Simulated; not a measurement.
# Magnetic state of CaMnBi2 from several starts

Does CaMnBi2 prefer parallel or opposed moments?

Program: an electronic-structure code. Level of theory: LDA; plane-wave spin-polarised DFT, collinear, default PAW files, self-consistent single point. Results are calculated unless marked as measured.

In doubt: warnings of the run leave room for a lower electronic state (steps 2, 4, 5), so energies may not be the lowest and differences between runs may mislead.

## (1) The starting structure

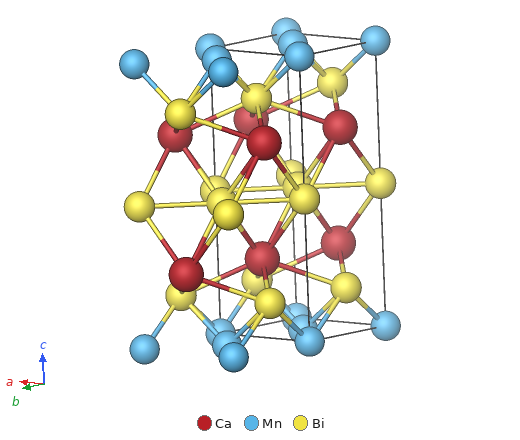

The starting structure, seen from a free direction (calcium red, manganese blue, bismuth yellow). 1×2×1 cells are drawn. Some periodic images of atoms are drawn too.

## (2) Order 1, typed as ferro ++

The first start has every moment pointing the same way.

Input file input.yaml:

```yaml
crystal:
  lattice:
    - [4.5, 0.0, 0.0]
    - [0.0, 4.5, 0.0]
    - [0.0, 0.0, 11.08]
  atoms:
    - { symbol: Ca, position: [0.0, 0.5, 0.724] }
    - { symbol: Ca, position: [0.5, 0.0, 0.276] }
    - { symbol: Mn, position: [0.0, 0.0, 0.0], spin: 3.5 }
    - { symbol: Mn, position: [0.5, 0.5, 0.0], spin: 3.5 }
    - { symbol: Bi, position: [0.0, 0.0, 0.5] }
    - { symbol: Bi, position: [0.5, 0.5, 0.5] }
    - { symbol: Bi, position: [0.0, 0.5, 0.1615] }
    - { symbol: Bi, position: [0.5, 0.0, 0.8385] }
magnetization:
  spin_polarized: true
kpoints:
  mp_grid: { grid: [10, 10, 4] }
hamiltonian:
  xc: lda
scf:
  occupations: { method: fermi_dirac, width: 0.15 }
checkpoint:
  write: ground.run
  compress: false
  write_wavefunctions: false
  write_every: 100000
```

Command:

```
$ dft run input.yaml --threads 4 --pin off --max-ram 15360MiB --backend cpu --events-out ev --progress --plain --runs-dir out
```

Numbers of over 12 decimals in the logs are rounded to 6 here.

What it wrote:

```text
band count auto-derived: 73 (N_el = 110.0; filled up to band 55; 71 by the electrons, moments and atoms)
Engine: dft, x86_64-unknown-linux-gnu
Pseudopotentials: kind: paw
Pseudopotential: Ca, paw, valence charge 10, recommended cutoff 420 eV (normal), Ca.paw
Pseudopotential: Mn, paw, valence charge 15, recommended cutoff 420 eV (normal), Mn.paw
Pseudopotential: Bi, paw, valence charge 15, recommended cutoff 420 eV (normal), Bi.paw
Functional definition: SPW92
  exchange = slater_x
  correlation = pw_c
Crystal: 8 atoms, lattice volume = 224.370 Å³
Basis set: ecut = 420 eV, 4389 PW (Γ)
Bands: 73, of which v1, the nominal top of the filled ones, is band 55 counted from 1 (54 counted from 0)
Symmetry: 16 space group operations
Space group: P4/nmm (ITA 129), of the structure as read, at distance tolerance 6.1e-5 Å
Magnetic group: BNS 129.411 (UNI 1071), of the structure as read, at distance tolerance 6.1e-5 Å
k-points: 63 of 400
Non-local potential: Ca, projectors of the file, l = 0: 3, l = 1: 2, l = 2: 2
Non-local potential: Mn, projectors of the file, l = 0: 3, l = 1: 2, l = 2: 3, l = 3: 1
Non-local potential: Bi, projectors of the file, l = 0: 2, l = 1: 2, l = 2: 2, l = 3: 2
PAW form: soft (Blöchl's): semilocal exchange-correlation on the pseudo side does not see the compensation charge
PAW frozen core: Ca, regenerated for the run's functional, and the local potential with it (the file was generated under x = pbe(κ = 0.804, μ = 0.219515), c = pbe(β = 0.066725))
PAW frozen core: Mn, regenerated for the run's functional, and the local potential with it (the file was generated under x = pbe(κ = 0.804, μ = 0.219515), c = pbe(β = 0.066725))
PAW frozen core: Bi, regenerated for the run's functional, and the local potential with it (the file was generated under x = pbe(κ = 0.804, μ = 0.219515), c = pbe(β = 0.066725))
PAW one-centre angular grid: Ca, 110 points (default); XC on 64 Gauss nodes
PAW one-centre angular grid: Mn, 590 points (default); XC on 64 Gauss nodes
PAW one-centre angular grid: Bi, 590 points (default); XC on 64 Gauss nodes
Initial density: superposition of atomic densities (chi_scale 0.1, normalization cell, long waves kept (reshape's long-wave potential 0.26 eV rms))
Starting moments: Σ|m| = 7 μB on 2 of 8 sites
Initial wavefunctions: pseudopotential atomic-orbital guess
Functional: x = slater, c = lda
SCF iter   1: F=—  HF=-59574.148301 eV  |F-HF|=—  |Δ(HF+E_count)|=         —  Δρ=4.11e-2 (↑1.63e-2 ↓4.11e-2)  dr2=1.45e1  dr2_m=1.02e0  M=8.426 μB ∫|m|=8.732 μB  β_m=0.30  ethr=3.10e-3  ⟨swp⟩=11.0  Hψ=45576  notcnv=0
Mixer restart at iter 1: flushing history
preconditioner: auto → Kerker (q_TF=auto, 2.423 Å⁻¹)  [metal: Δε(μ)=0.007 eV  Ē_g=6.051 eV  σ=0.150 eV  W_gap=0.01  n_scr=56 (ndim 8)  ℏωp=15.3 eV  f_vac=0.000  D(μ)=4.82/eV (n_scr^D=26)]
spin=Collinear: Kerker preconditioning applied to the charge; magnetization (m = ρ↑ − ρ↓) channel mixes plain (no charge-response kernel on spin).
SCF iter   2: F=—  HF=-59572.518073 eV  |F-HF|=—  |Δ(HF+E_count)|=    1.63e0  Δρ=2.52e-2 (↑2.18e-2 ↓2.52e-2)  dr2=5.31e0  dr2_m=9.09e-1  M=8.520 μB ∫|m|=8.829 μB  β_m=0.52  ethr=3.10e-3  ⟨swp⟩=3.0  Hψ=14702  notcnv=0
SCF iter   3: F=—  HF=-59572.175792 eV  |F-HF|=—  |Δ(HF+E_count)|=   3.42e-1  Δρ=5.24e-3 (↑5.24e-3 ↓4.03e-3)  dr2=6.32e-1  dr2_m=1.19e-2  M=8.134 μB ∫|m|=8.526 μB  β_m=0.50  ethr=3.10e-3  ⟨swp⟩=3.6  Hψ=16289  notcnv=0
SCF iter   4: F=—  HF=-59572.182824 eV  |F-HF|=—  |Δ(HF+E_count)|=   7.03e-3  Δρ=7.34e-3 (↑2.88e-3 ↓7.34e-3)  dr2=1.55e-1  dr2_m=4.11e-2  M=7.933 μB ∫|m|=8.364 μB  β_m=0.75  ethr=5.75e-4  ⟨swp⟩=2.0  Hψ=11344  notcnv=0
SCF iter   5: F=—  HF=-59572.256862 eV  |F-HF|=—  |Δ(HF+E_count)|=   7.40e-2  Δρ=1.66e-3 (↑1.66e-3 ↓1.43e-3)  dr2=1.83e-2  dr2_m=1.61e-3  M=7.785 μB ∫|m|=8.239 μB  β_m=0.79  ethr=1.41e-4  ⟨swp⟩=2.0  Hψ=13483  notcnv=0
SCF iter   6: F=—  HF=-59572.250814 eV  |F-HF|=—  |Δ(HF+E_count)|=         —  Δρ=8.20e-4 (↑8.20e-4 ↓5.52e-4)  dr2=4.03e-3  dr2_m=6.50e-4  M=7.752 μB ∫|m|=8.213 μB  β_m=0.79  ethr=1.66e-5  ⟨swp⟩=2.5  Hψ=15031  notcnv=0
SCF iter   7: F=—  HF=-59572.250636 eV  |F-HF|=—  |Δ(HF+E_count)|=   1.78e-4  Δρ=5.57e-4 (↑4.07e-4 ↓5.57e-4)  dr2=8.76e-4  dr2_m=3.92e-4  M=7.773 μB ∫|m|=8.229 μB  β_m=0.65  ethr=3.66e-6  ⟨swp⟩=1.6  Hψ=9434  notcnv=0
SCF iter   8: F=—  HF=-59572.250686 eV  |F-HF|=—  |Δ(HF+E_count)|=   4.97e-5  Δρ=3.42e-4 (↑1.03e-4 ↓3.42e-4)  dr2=5.99e-4  dr2_m=5.80e-5  M=7.784 μB ∫|m|=8.238 μB  β_m=0.95  ethr=7.97e-7  ⟨swp⟩=1.7  Hψ=9657  notcnv=0
SCF iter   9: F=—  HF=-59572.250812 eV  |F-HF|=—  |Δ(HF+E_count)|=   1.26e-4  Δρ=4.77e-5 (↑4.42e-5 ↓4.77e-5)  dr2=4.61e-6  dr2_m=3.77e-6  M=7.787 μB ∫|m|=8.241 μB  β_m=0.96  ethr=5.44e-7  ⟨swp⟩=2.0  Hψ=11061  notcnv=0
SCF iter  10: F=—  HF=-59572.250812 eV  |F-HF|=—  |Δ(HF+E_count)|=   4.16e-7  Δρ=1.84e-5 (↑5.84e-6 ↓1.84e-5)  dr2=1.53e-6  dr2_m=2.27e-7  M=7.786 μB ∫|m|=8.241 μB  β_m=0.98  ethr=4.19e-9  ⟨swp⟩=2.9  Hψ=17724  notcnv=0
SCF iter  11: F=—  HF=-59572.250812 eV  |F-HF|=—  |Δ(HF+E_count)|=   4.91e-8  Δρ=1.86e-6 (↑1.73e-6 ↓1.86e-6)  dr2=5.26e-8  dr2_m=3.57e-10  M=7.786 μB ∫|m|=8.241 μB  β_m=0.99  ethr=1.39e-9  ⟨swp⟩=2.0  Hψ=11038  notcnv=0
SCF iter  12: F=—  HF=-59572.250812 eV  |F-HF|=—  |Δ(HF+E_count)|=   1.35e-9  Δρ=4.09e-6 (↑1.29e-6 ↓4.09e-6)  dr2=1.52e-7  dr2_m=4.71e-9  M=7.787 μB ∫|m|=8.241 μB  β_m=1.00  ethr=4.78e-11  ⟨swp⟩=2.0  Hψ=11473  notcnv=0
SCF iter  13: F=-59572.250812 eV  HF=-59572.250812 eV  |F-HF|=3.64e-10  |Δ(HF+E_count)|=   7.49e-9  Δρ=3.30e-7 (↑3.30e-7 ↓1.51e-7)  dr2=5.65e-10  dr2_m=5.33e-11  M=7.786 μB ∫|m|=8.241 μB  ethr=4.78e-11  ⟨swp⟩=1.0  Hψ=19934  notcnv=0
SCF 1 converged in 13 iterations: F = -59572.250812 eV  dr2 = 5.65e-10
  greatest PAW one-centre occupation: 1.003 electrons in one spin orbital (limit 2), on the Mn atom at site 3 (counted from 0), in its partial waves of l = 1
WARN: an SCF from antiferromagnetic starting moments (0.00, 0.00, -3.76, 3.76, 0.00, 0.00, 0.00, 0.00 Bohr magnetons, atom by atom) was not made, by what the run has read of turns of its moments that order reads lower: the deck asks for what bars it, or types moments that do (magnetization.spin_polarized, in the input reference, names some of the keys), or the run goes by scf.lower_state_search: light, the default, which as a rule tries one only behind a close that has lost an order of both signs, or on which an open d or half-filled 4f shell of a PAW file has lost a moment that was set nearer to Hund's than to what is left; [rest of the remark cut]
SCF converged after 13 iterations
Magnetization: 7.7864 μB (58.8932 up, 51.1068 down)
Absolute magnetization: 8.2511 μB (∫|ρ↑−ρ↓|, with the PAW one-centre terms)
Spin contamination: 0.4602 ħ² per cell (⟨S²⟩ above its minimum at these occupations)
Per-site moments (μB) at R_I (Å): [(0.00278269, 1.381870), (0.00278269, 1.381870), (3.771491, 1.185859), (3.771491, 1.185859), (-0.016282, 1.312567), (-0.016282, 1.312567), (-0.046498, 1.185859), (-0.046498, 1.185859)]
Free energy (F): -59572.250812 eV
Harris-Foulkes:  -59572.250812 eV  (|F-HF|=3.64e-10)
Internal energy: -59571.793906 eV  (E = F + TS)
E sigma→0 (E₀):  -59572.022359 eV
Entropy (-TS):   -0.456906 eV (-57.113 meV/atom)
Fermi energy:    9.776716 eV
--- Per-component energies (eV) ---
  E_band       = -1280.330487
  E_kinetic    = 2374.483307
  E_local      = -13277.665161  (includes V_loc(G=0)·N_el)
  E_nonlocal   = 2892.124381
  E_hartree    = 4918.246253
  E_xc         = -1091.570876
  E_vxc        = -1201.028684  (∫ρ·V_xc dr)
  E_paw        = -45541.836479  (= ΣΔE_a)
  E_vpaw       = -1904.734341  (= ΣTr[D̂ρ^β])
  E_aug_tail   = -0.002147  (compensation charges beyond the density's cutoff)
  E_ewald      = -9846.887884
  E_core_change = 1.314698  (= ΣΔE_core)
  E_smearing   = -0.456906  (= −TS)
  E_closure    = 0.000000  (closes the sum)
  Σ components = -59572.250812   (vs F -59572.250812, Δ=0.00e0)
```

Elapsed: 12 s, on 4 threads of AMD EPYC 9R45, shared host; peak memory 1.6 GiB.

In the SCF lines HF is the Harris–Foulkes energy and dr2 the Hartree energy of the density residual, in eV; the loop may stop once dr2 is under the threshold and the program's other checks hold. Hψ counts applications of the Hamiltonian.

Site moment by atom:

| atom | site moment (μB) |
| --- | --- |
| Ca1 | 0.00 |
| Ca2 | 0.00 |
| Mn3 | 3.77 |
| Mn4 | 3.77 |
| Bi5 | -0.02 |
| Bi6 | -0.02 |
| Bi7 | -0.05 |
| Bi8 | -0.05 |

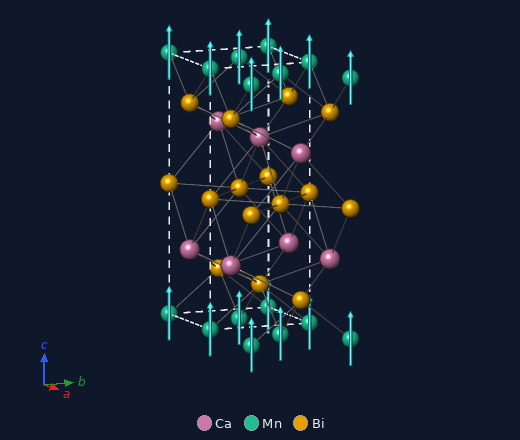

Site moment as arrows, the longest 3.77 μB. Up and down stand for the sign. Arrows give size and sign along the axis of quantisation, drawn up and down the page. 2×1×1 cells are drawn. Some periodic images of atoms are drawn too.

The run ends ferromagnetic, with moments up to 3.77 μB.

## (3) Run 2 (antiferro +−)

Opposed moments come next; the k mesh has the same density, so that energies compare.

Edit input.yaml of step 2 so:

```diff
@@ -9,3 +9,3 @@
     - { symbol: Mn, position: [0.0, 0.0, 0.0], spin: 3.5 }
-    - { symbol: Mn, position: [0.5, 0.5, 0.0], spin: 3.5 }
+    - { symbol: Mn, position: [0.5, 0.5, 0.0], spin: -3.5 }
     - { symbol: Bi, position: [0.0, 0.0, 0.5] }
```

What it wrote:

```text
[...]
Crystal: 8 atoms, lattice volume = 224.370 Å³
Basis set: ecut = 420 eV, 4389 PW (Γ)
Bands: 73, of which v1, the nominal top of the filled ones, is band 55 counted from 1 (54 counted from 0)
Symmetry: 8 space group operations
[...]
k-points: 63 of 400 (time reversal used)
[...]
Starting moments: Σ|m| = 7 μB on 2 of 8 sites
Starting magnetic order: antiferromagnet; an inversion exchanges its spin sublattices: spin-degenerate at every k-point
[...]
SCF iter   1: F=—  HF=-59574.466182 eV  |F-HF|=—  |Δ(HF+E_count)|=         —  Δρ=2.92e-2 (↑2.92e-2 ↓2.92e-2)  dr2=1.33e1  dr2_m=7.17e-1  M=0.000 μB ∫|m|=8.427 μB  β_m=0.30  ethr=3.10e-3  ⟨swp⟩=10.9  Hψ=46251  notcnv=0
[...]
SCF iter  13: F=-59572.630654 eV  HF=-59572.630654 eV  |F-HF|=7.95e-9  |Δ(HF+E_count)|=   9.31e-9  Δρ=1.04e-6 (↑1.04e-6 ↓1.03e-6)  dr2=1.56e-8  dr2_m=6.49e-11  M=-0.000 μB ∫|m|=8.276 μB  ethr=9.09e-11  ⟨swp⟩=1.0  Hψ=19705  notcnv=0
SCF 1 converged in 13 iterations: F = -59572.630654 eV  dr2 = 1.56e-8
[...]
SCF converged after 13 iterations
Magnetization: -0.0000 μB (55.0000 up, 55.0000 down)
Absolute magnetization: 8.2812 μB (∫|ρ↑−ρ↓|, with the PAW one-centre terms)
[...]
Per-site moments (μB) at R_I (Å): [(2.0421326386178734e-7, 1.381870), (2.0421326375939265e-7, 1.381870), (3.802509, 1.185859), (-3.802520, 1.185859), (-0.00769237, 1.312567), (0.00769269, 1.312567), (1.0935706905846598e-6, 1.185859), (1.0935706907529875e-6, 1.185859)]
Free energy (F): -59572.630654 eV
[...]
Internal energy: -59572.369795 eV  (E = F + TS)
E sigma→0 (E₀):  -59572.500225 eV
Entropy (-TS):   -0.260859 eV (-32.607 meV/atom)
Fermi energy:    9.769499 eV
[...]
```

It took 16 s on 4 threads; peak memory 1.7 GiB; 64 s of CPU time.

Site moment by atom:

| atom | site moment (μB) |
| --- | --- |
| Ca1 | 0.00 |
| Ca2 | 0.00 |
| Mn3 | 3.80 |
| Mn4 | -3.80 |
| Bi5 | -0.01 |
| Bi6 | 0.01 |
| Bi7 | 0.00 |
| Bi8 | 0.00 |

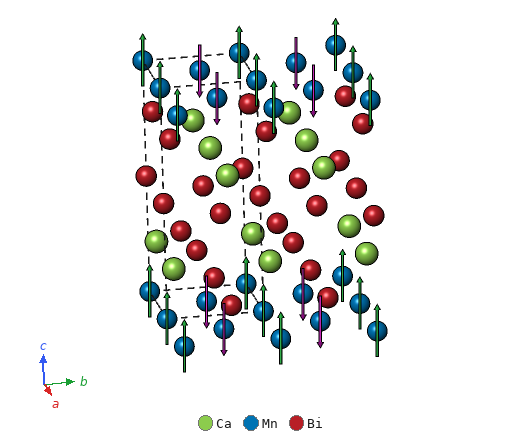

Site moment as arrows, the longest 3.80 μB. Up and down stand for the sign. Arrows give size and sign along the axis of quantisation, drawn up and down the page. The two directions have two colours. 2×2×1 cells are drawn. Some periodic images of atoms are drawn too.

The run ends antiferromagnetic, with moments up to 3.80 μB, 47.5 meV an atom below the first run in free energy.

## (4) Order 3, typed as antiferro q=(0,1/2,0) +−+−

Wavevectors q are in fractions of the reciprocal vectors of the first cell as typed.

This order needs a doubled cell of 16 atoms.

Input file input.yaml:

```yaml
crystal:
  lattice:
    - [4.5, 0.0, 0.0]
    - [0.0, 9.0, 0.0]
    - [0.0, 0.0, 11.08]
  atoms:
    - { symbol: Ca, position: [0.0, 0.25, 0.724] }
    - { symbol: Ca, position: [0.0, 0.75, 0.724] }
    - { symbol: Ca, position: [0.5, 0.0, 0.276] }
    - { symbol: Ca, position: [0.5, 0.5, 0.276] }
    - { symbol: Mn, position: [0.0, 0.0, 0.0], spin: 3.5 }
    - { symbol: Mn, position: [0.0, 0.5, 0.0], spin: -3.5 }
    - { symbol: Mn, position: [0.5, 0.25, 0.0], spin: 3.5 }
    - { symbol: Mn, position: [0.5, 0.75, 0.0], spin: -3.5 }
    - { symbol: Bi, position: [0.0, 0.0, 0.5] }
    - { symbol: Bi, position: [0.0, 0.5, 0.5] }
    - { symbol: Bi, position: [0.5, 0.25, 0.5] }
    - { symbol: Bi, position: [0.5, 0.75, 0.5] }
    - { symbol: Bi, position: [0.0, 0.25, 0.1615] }
    - { symbol: Bi, position: [0.0, 0.75, 0.1615] }
    - { symbol: Bi, position: [0.5, 0.0, 0.8385] }
    - { symbol: Bi, position: [0.5, 0.5, 0.8385] }
magnetization:
  spin_polarized: true
kpoints:
  mp_grid: { grid: [10, 5, 4] }
hamiltonian:
  xc: lda
scf:
  occupations: { method: fermi_dirac, width: 0.15 }
checkpoint:
  write: ground.run
  compress: false
  write_wavefunctions: false
  write_every: 100000
```

What it wrote:

```text
[...]
Crystal: 16 atoms, lattice volume = 448.740 Å³
Basis set: ecut = 420 eV, 8749 PW (Γ)
Bands: 144, of which v1, the nominal top of the filled ones, is band 110 counted from 1 (109 counted from 0)
Symmetry: 4 space group operations
[...]
k-points: 66 of 200
[...]
Starting moments: Σ|m| = 14 μB on 4 of 16 sites
[...]
Free energy (F): -119144.904852 eV
[...]
Internal energy: -119144.193293 eV  (E = F + TS)
E sigma→0 (E₀):  -119144.549073 eV
Entropy (-TS):   -0.711559 eV (-44.472 meV/atom)
Fermi energy:    9.760839 eV
[...]
[key lines of the parts left out:]
SCF converged after 13 iterations
Magnetization: 0.0000 μB (110.0000 up, 110.0000 down)
```

It took 40 s on 4 threads; peak memory 5 GiB.

Site moment by atom:

| atom | site moment (μB) |
| --- | --- |
| Ca1 | 0.00 |
| Ca2 | 0.00 |
| Ca3 | 0.00 |
| Ca4 | 0.00 |
| Mn5 | 3.77 |
| Mn6 | -3.77 |
| Mn7 | 3.77 |
| Mn8 | -3.77 |
| Bi9 | 0.00 |
| Bi10 | 0.00 |
| Bi11 | 0.00 |
| Bi12 | 0.00 |
| Bi13 | -0.01 |
| Bi14 | 0.01 |
| Bi15 | -0.01 |
| Bi16 | 0.01 |

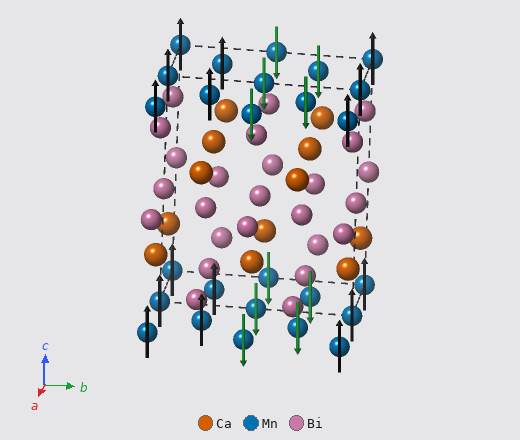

Site moment as arrows, the longest 3.77 μB. Up and down stand for the sign. Arrows give size and sign along the axis of quantisation, drawn up and down the page. The two directions have two colours. 2×1×1 cells are drawn. Some periodic images of atoms are drawn too.

The run ends antiferromagnetic, with moments up to 3.77 μB, 25.2 meV an atom below the first run in free energy.

## (5) Start 4: antiferro q=(1/2,1/2,0) +−+−

The density is converged from the given moments; the state reached depends on that start.

The cell is doubled to 16 atoms to hold this order.

This run holds the same structure in another cell (a 4.500 → 9.000 Å, b 9.000 → 6.364 Å, γ 90.0 → 45.0°).

Input file input.yaml:

```yaml
crystal:
  lattice:
    - [9.0, 0.0, 0.0]
    - [4.5, 4.5, 0.0]
    - [0.0, 0.0, 11.08]
  atoms:
    - { symbol: Ca, position: [0.75, 0.5, 0.724] }
    - { symbol: Ca, position: [0.25, 0.5, 0.724] }
    - { symbol: Ca, position: [0.25, 0.0, 0.276] }
    - { symbol: Ca, position: [0.75, 0.0, 0.276] }
    - { symbol: Mn, position: [0.0, 0.0, 0.0], spin: 3.5 }
    - { symbol: Mn, position: [0.5, 0.0, 0.0], spin: -3.5 }
    - { symbol: Mn, position: [0.0, 0.5, 0.0], spin: 3.5 }
    - { symbol: Mn, position: [0.5, 0.5, 0.0], spin: -3.5 }
    - { symbol: Bi, position: [0.0, 0.0, 0.5] }
    - { symbol: Bi, position: [0.5, 0.0, 0.5] }
    - { symbol: Bi, position: [0.0, 0.5, 0.5] }
    - { symbol: Bi, position: [0.5, 0.5, 0.5] }
    - { symbol: Bi, position: [0.75, 0.5, 0.1615] }
    - { symbol: Bi, position: [0.25, 0.5, 0.1615] }
    - { symbol: Bi, position: [0.25, 0.0, 0.8385] }
    - { symbol: Bi, position: [0.75, 0.0, 0.8385] }
magnetization:
  spin_polarized: true
kpoints:
  mp_grid: { grid: [5, 10, 4] }
hamiltonian:
  xc: lda
scf:
  occupations: { method: fermi_dirac, width: 0.15 }
checkpoint:
  write: ground.run
  compress: false
  write_wavefunctions: false
  write_every: 100000
```

What it wrote:

```text
[...]
Crystal: 16 atoms, lattice volume = 448.740 Å³
Basis set: ecut = 420 eV, 8785 PW (Γ)
Bands: 144, of which v1, the nominal top of the filled ones, is band 110 counted from 1 (109 counted from 0)
Symmetry: 8 space group operations
[...]
k-points: 54 of 200
[...]
Starting moments: Σ|m| = 14 μB on 4 of 16 sites
[...]
Free energy (F): -119144.955732 eV
[...]
Internal energy: -119144.342975 eV  (E = F + TS)
E sigma→0 (E₀):  -119144.649354 eV
Entropy (-TS):   -0.612757 eV (-38.297 meV/atom)
Fermi energy:    9.740209 eV
[...]
[key lines of the parts left out:]
SCF converged after 13 iterations
Magnetization: 0.0000 μB (110.0000 up, 110.0000 down)
```

Wall time 34 s (4 threads); peak memory 4.3 GiB; 2.2 min of CPU time.

The run ends antiferromagnetic, with moments up to 3.79 μB, 28.4 meV an atom below the first run in free energy.

## (6) The states side by side

Lowest of the starts tried; no proof of the ground state. Ranking, by row:

| typed order | final state | order kept | energy over the lowest (meV an atom) | energy (meV a magnetic atom) | largest moment (μB) | net moment (μB a cell) | atoms |
| --- | --- | --- | --- | --- | --- | --- | --- |
| antiferro +- | antiferromagnetic | yes | 0 | 0 | 3.803 | 0 | 8 |
| antiferro q=(1/2,1/2,0) +-+- | antiferromagnetic | yes | 19.1 | 76.39 | 3.794 | 0 | 16 |
| antiferro q=(0,1/2,0) +-+- | antiferromagnetic | yes | 22.28 | 89.11 | 3.773 | 0 | 16 |
| ferro ++ | ferromagnetic | yes | 47.48 | 189.9 | 3.771 | 7.786 | 8 |

## (7) Results

```
lowest state found                : antiferromagnetic (typed antiferro +−)
largest site moment in that state : 3.80 μB
net moment a cell in that state   : 0 μB
next state                        : antiferromagnetic, 76.4 meV a magnetic atom higher
```

What this shows: Of the runs that finished, the antiferromagnetic state from the start «antiferro +−» lies lowest, with moments up to 3.80 μB, 76 meV a magnetic atom below the next, another antiferromagnetic state. The moments on Mn change by no more than 1 % between the orders, so they keep their size.

To bear in mind: Only free energies at a smearing of 0.15 eV are compared; with states at the Fermi level the differences shift at zero width. Only 4 distinct end states were reached, which is no proof of the ground state: further patterns and wavevectors are not in the ranking. The cell is a database entry; whether it is the phase that this substance takes at low temperature was not checked, so the results belong to this structure alone.

[Logs and program files are shortened in this print: banners, set-up blocks, solver, clock and traceback lines can be left out without a mark of their own.]

[Logs are printed without paths, hosts, clocks, repeated set-up lines and the standing remarks that a program may print on its own settings, such as how far it seeks lower states.]

[Hosts, paths, dates, database ids (printed as entryN), source tags and the programs' standing remarks are cut or masked in the printed files.]

[Where a cell is said to come from a database of computed structures, the database is the Materials Project.]
